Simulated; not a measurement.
**ZnO₂ with one O vacancy: an atom moving towards a vacancy**

How does the energy of ZnO₂ with one O vacancy (11 atoms in the cell) change over two coordinates at once? A grid of runs gives the map.

Program: an electronic-structure code. Level of theory: DFT PBE, scalar-relativistic, plane waves, PAW. These are calculated values, not measurements.

20 further runs of the same task are left out: 20 set aside as unsound or not needed.

### 1 The system as given

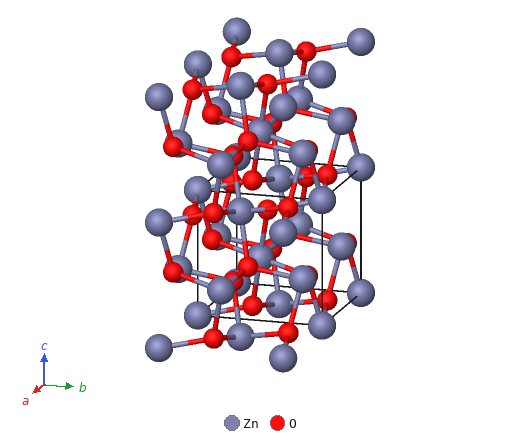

The starting structure, seen slightly off an axis (zinc blue, oxygen red). 2×1×2 cells are drawn. Atoms on the faces are drawn again on the opposite ones.

Coordinates:

```xyz
12
Lattice="4.9573 0.0000 0.0000 0.0000 4.9573 0.0000 0.0000 0.0000 4.9573" Properties=species:S:1:pos:R:3 pbc="T T T"
Zn    0.0000    2.4787    2.4787
Zn    2.4787    2.4787    0.0000
Zn    2.4787    0.0000    2.4787
Zn    0.0000    0.0000    0.0000
O     2.0453    0.4334    4.5240
O     0.4334    4.5240    2.0453
O     4.5240    2.0453    0.4334
O     2.9120    2.9120    2.9120
O     2.0453    2.0453    2.0453
O     0.4334    2.9120    4.5240
O     4.5240    0.4334    2.9120
O     2.9120    4.5240    0.4334
```

Source of the structure: the Materials Project (structure only).

### 2 Quick check of gap, pressure and forces

input.yaml

```yaml
crystal:
  lattice:
    - [4.957327, 0.0, 0.0]
    - [0.0, 4.957327, 0.0]
    - [0.0, 0.0, 4.957327]
  atoms:
    - { symbol: Zn, position: [0.0, 0.5, 0.5] }
    - { symbol: Zn, position: [0.5, 0.5, 0.0] }
    - { symbol: Zn, position: [0.5, 0.0, 0.5] }
    - { symbol: Zn, position: [0.0, 0.0, 0.0] }
    - { symbol: O, position: [0.412583, 0.087417, 0.912583] }
    - { symbol: O, position: [0.087417, 0.912583, 0.412583] }
    - { symbol: O, position: [0.912583, 0.412583, 0.087417] }
    - { symbol: O, position: [0.587417, 0.587417, 0.587417] }
    - { symbol: O, position: [0.412583, 0.412583, 0.412583] }
    - { symbol: O, position: [0.087417, 0.587417, 0.912583] }
    - { symbol: O, position: [0.912583, 0.087417, 0.587417] }
    - { symbol: O, position: [0.587417, 0.912583, 0.087417] }
basis:
  ecutwfc: 420
kpoints:
  mp_grid: { grid: [4, 4, 4] }
hamiltonian:
  xc: pbe
scf:
  occupations: { method: gaussian, width: 0.1 }
output:
  forces: true
  stress: true
  eigenvalues: true
```

Started as:

```sh
$ dft run input.yaml --threads 4 --pin off --max-ram 8192MiB --backend cpu --events-out ev --progress --plain --runs-dir out
```

Log:

```text
[... 33 lines left out ...]
SCF 1 converged in 7 iterations: F = -17804.420959 eV  dr2 = 1.75e-8
SCF converged after 7 iterations
Free energy (F): -17804.420959 eV
Harris-Foulkes:  -17804.420959 eV  (|F-HF|=1.68e-8)
Internal energy: -17804.420959 eV  (E = F + TS)
E sigma→0 (E₀):  -17804.420959 eV
Fermi energy:    9.241968 eV
--- Per-component energies (eV) ---
  E_band       = 106.624775
  E_kinetic    = 1907.472547
  E_local      = -8757.495738  (includes V_loc(G=0)·N_el)
  E_nonlocal   = 2872.700365
  E_hartree    = 3471.358948
  E_xc         = -1126.845136
  E_vxc        = -945.654122  (∫ρ·V_xc dr)
  E_paw        = -8598.144929  (= ΣΔE_a)
  E_vpaw       = -1913.126588  (= ΣTr[D̂ρ^β])
  E_aug_tail   = 0.017571  (compensation charges beyond the density's cutoff)
  E_ewald      = -7573.484588
  E_smearing   = -0.000000  (= −TS)
  E_closure    = 0.000000  (closes the sum)
  Σ components = -17804.420959   (vs F -17804.420959, Δ=0.00e0)
--- Forces (eV/Å), atoms counted from 1 ---
  atom   1  Zn     0.00000000    -0.00000000     0.00000000
  atom   2  Zn     0.00000000    -0.00000000     0.00000000
  atom   3  Zn     0.00000000    -0.00000000     0.00000000
  atom   4  Zn     0.00000000    -0.00000000     0.00000000
  atom   5  O      0.07064091    -0.07064091     0.07064091
  atom   6  O     -0.07064091     0.07064091     0.07064091
  atom   7  O      0.07064091     0.07064091    -0.07064091
  atom   8  O     -0.07064091    -0.07064091    -0.07064091
  atom   9  O      0.07064091     0.07064091     0.07064091
  atom  10  O     -0.07064091    -0.07064091     0.07064091
  atom  11  O      0.07064091    -0.07064091    -0.07064091
  atom  12  O     -0.07064091     0.07064091    -0.07064091
  max |Σ_I F_I| component: 1.39e-17 eV/Å
--- Stress (GPa, compression-positive) ---
       -0.907213       0.000000       0.000000
        0.000000      -0.907213       0.000000
        0.000000       0.000000      -0.907213
  P = ⅓ Tr σ = -0.9072 GPa (-9.072 kbar)
--- Band table (eV; the first three rows and the last of 11) ---
  k-point 0: bands = ["-13.9377", "-13.2484", "-13.2484", "-13.2484", "-7.7427", "-7.7427", "-7.7427", "-7.3962", "0.7149", "0.7149", "0.7149", "0.8204", "1.8548", "1.8548", "1.8548", "2.2295", "2.2295", "2.2295", "2.2998", "2.2998", "2.7048", "2.7048", "2.8523", "2.8523", "2.8523", "2.9231", "2.9231", "2.9231", "3.0247", "3.0247", "3.0355", "3.0355", "3.0355", "3.0594", "3.4912", "3.4912", "3.4912", "3.6415", "3.6415", "3.6415", "4.9824", "4.9824", "4.9824", "7.8587", "7.8587", "7.8587", "8.1331", "8.1331", "10.8900", "11.3345", "11.3345", "11.3345", "11.5508", "14.8855", "14.8855", "14.8855"]
  k-point 1: bands = ["-13.8365", "-13.3477", "-13.2366", "-13.2365", "-7.7631", "-7.7565", "-7.7236", "-7.4817", "0.6173", "0.6384", "0.6853", "0.7530", "1.6043", "1.6983", "1.8824", "1.8947", "2.2070", "2.2148", "2.3024", "2.3549", "2.4901", "2.6364", "2.6550", "2.7284", "2.8918", "2.9056", "2.9160", "2.9958", "3.0337", "3.0350", "3.0698", "3.1538", "3.1688", "3.2422", "3.4775", "3.5779", "3.6617", "3.7470", "4.1034", "4.3327", "4.9859", "5.5169", "5.5579", "7.5282", "7.5547", "7.5942", "7.8695", "8.0742", "10.3652", "11.1210", "11.3097", "11.5133", "12.3375", "14.4437", "14.7647", "14.8546"]
  k-point 2: bands = ["-13.5912", "-13.5912", "-13.2246", "-13.2246", "-7.7763", "-7.7763", "-7.6357", "-7.6357", "0.4607", "0.4607", "0.7131", "0.7131", "1.5512", "1.5512", "1.8656", "1.8656", "2.1612", "2.1612", "2.3024", "2.3024", "2.5047", "2.5047", "2.6656", "2.6656", "2.9063", "2.9063", "2.9181", "2.9181", "3.0336", "3.0336", "3.1577", "3.1577", "3.4318", "3.4318", "3.4538", "3.4538", "3.7248", "3.7248", "4.5770", "4.5770", "6.1036", "6.1036", "6.5320", "6.5320", "6.8737", "6.8737", "7.9484", "7.9484", "10.5847", "10.5847", "11.3653", "11.3653", "13.4549", "13.4549", "14.7210", "14.7210"]
  k-point 10: bands = ["-13.3583", "-13.3583", "-13.3583", "-13.3583", "-7.8754", "-7.8754", "-7.8754", "-7.8754", "0.6927", "0.6927", "0.6927", "0.6927", "1.5090", "1.5090", "1.5090", "1.5090", "1.5691", "1.5691", "1.5691", "1.5691", "2.9236", "2.9236", "2.9236", "2.9236", "2.9626", "2.9626", "2.9626", "2.9626", "3.0393", "3.0393", "3.0393", "3.0393", "4.0078", "4.0078", "4.0078", "4.0078", "5.5724", "5.5724", "5.5724", "5.5724", "6.0551", "6.0551", "6.0551", "6.0551", "6.2241", "6.2241", "6.2241", "6.2241", "11.5666", "11.5666", "11.5666", "11.5666", "14.4548", "14.4548", "14.4548", "14.4548"]
```

It took 1.2 s on 4 threads of Intel Xeon 6975P-C (Granite Rapids), shared host; peak memory 0.55 GiB.

The probe gives pressure -0.9 GPa, largest force 0.12 eV/Å, gap on this mesh 2.23 eV. The gap decides the next run's mesh: 6×6×6 points and a smearing of 0.02 eV.

[end of part 1 of 3]
